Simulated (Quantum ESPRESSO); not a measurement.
## BAs: heat capacity C_V against temperature, fitted and tested on a withheld row

System: BAs, 1 B and 1 As in the cell, space group F-43m. Cell as run: a = 3.357, b = 3.357, c = 3.357 Å, angles 60.0, 60.0, 60.0°, 2 atoms. From the study “BAs (F-43m): from the cell to the phonon bands”.

Method: DFT LDA, scalar-relativistic, plane waves, GBRV ultrasoft pseudopotentials (Quantum ESPRESSO 7.5). Settings shared by all rows: cutoff 40 Ry, 8×8×8 k-mesh, fixed occupations, 4×4×4 q-mesh, acoustic sum rule “simple”, DOS mesh 16×16×16. These are harmonic frequencies at zero temperature: anharmonic shifts and linewidths and thermal expansion are left out.

Harmonic thermodynamic functions per atom, summed over the density of states scaled to three modes an atom; melting is ignored.

Results; the value marked ? is withheld:

```tsv
temperature (K)	heat capacity C_V (J/mol-atom/K)
0	0.00
50	1.72
100	6.39
200	12.60
300	16.96
400	19.64
500	21.25
600	22.25
700	22.90
800	?
900	23.67
1000	23.90
```

Fit the rows given and predict the heat capacity C_V at temperature = 800 K.

**Law.** At high temperature the harmonic heat capacity approaches 3R as C_V = 3R (1 − Θ²/20T²), a straight line in 1/T², with Θ the second-moment Debye temperature. Only rows above 0.85 × 3R are used. In symbols, C_V = c0 + c1 (10⁴/T²), with heat capacity C_V in J/mol-atom/K.

**Fit.** Least squares on 5 rows: the means are 0.0221064 for 10⁴/T² and 22.794 for the value; the sums about the means are Sxx = 5.9706e-4 and Sxy = -0.0528329. So c1 = Sxy/Sxx = -88.488 and c0 = 22.794 − c1 × 0.0221064 = 24.7502.

```tsv
temperature (K)	10⁴/T²	computed	fit	computed − fit
500	0.04	21.25	21.211	0.039
600	0.027778	22.25	22.292	-0.042
700	0.020408	22.90	22.944	-0.044
900	0.012346	23.67	23.658	0.012
1000	0.01	23.90	23.865	0.035
```

The intercept, 24.75, stands against 3R = 24.94 J/(mol K). From the slope, Θ = √(−20 × 10⁴ c1 / c0) = 846 K. The 1/T⁴ term that the line leaves out flattens the slope, so this Θ is somewhat low.

**Prediction.** At temperature = 800 K, 10⁴/T² = 0.015625, so the law predicts 23.368 J/mol-atom/K. The computed value is 23.35 J/mol-atom/K, 0.018 below the prediction (0.1 % of it). The row lies between fitted rows, so this is an interpolation. The miss is smaller than the rms residual of the fit, 0.036.

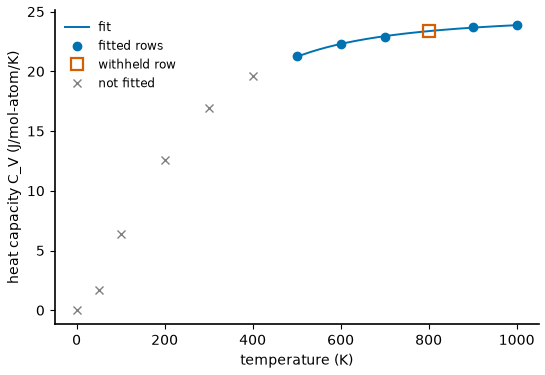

The rows, the fitted law and the withheld row.

Measured cost of this study's runs, whether or not they are used above (LDA, BAs, 2 atoms, k-mesh 8×8×8, cutoff 40 Ry), on shared hosts:

| program | run | q-mesh | hardware | wall time |
| --- | --- | --- | --- | --- |
| Quantum ESPRESSO's pw.x | SCF | – | 2 MPI ranks of Arm Neoverse N1 | 4.8 s |
| Quantum ESPRESSO's ph.x | phonons by linear response | 4×4×4 | 2 MPI ranks of Arm Neoverse N1 | 20 min |
| Quantum ESPRESSO's matdyn.x | phonon density of states | 4×4×4 | 1 thread of Arm Neoverse N1 | 11 s |

Each time is that of one step. Some steps read the files of earlier runs, which need not all be listed here.

[Host names and launcher messages were left out of these logs when they were recorded.]

[Logs are printed without paths, hosts, clocks, repeated set-up lines and the standing remarks that a program may print on its own settings, such as how far it seeks lower states.]

[Hosts, paths, dates, database ids (printed as entryN), source tags and the programs' standing remarks are cut or masked in the printed files.]
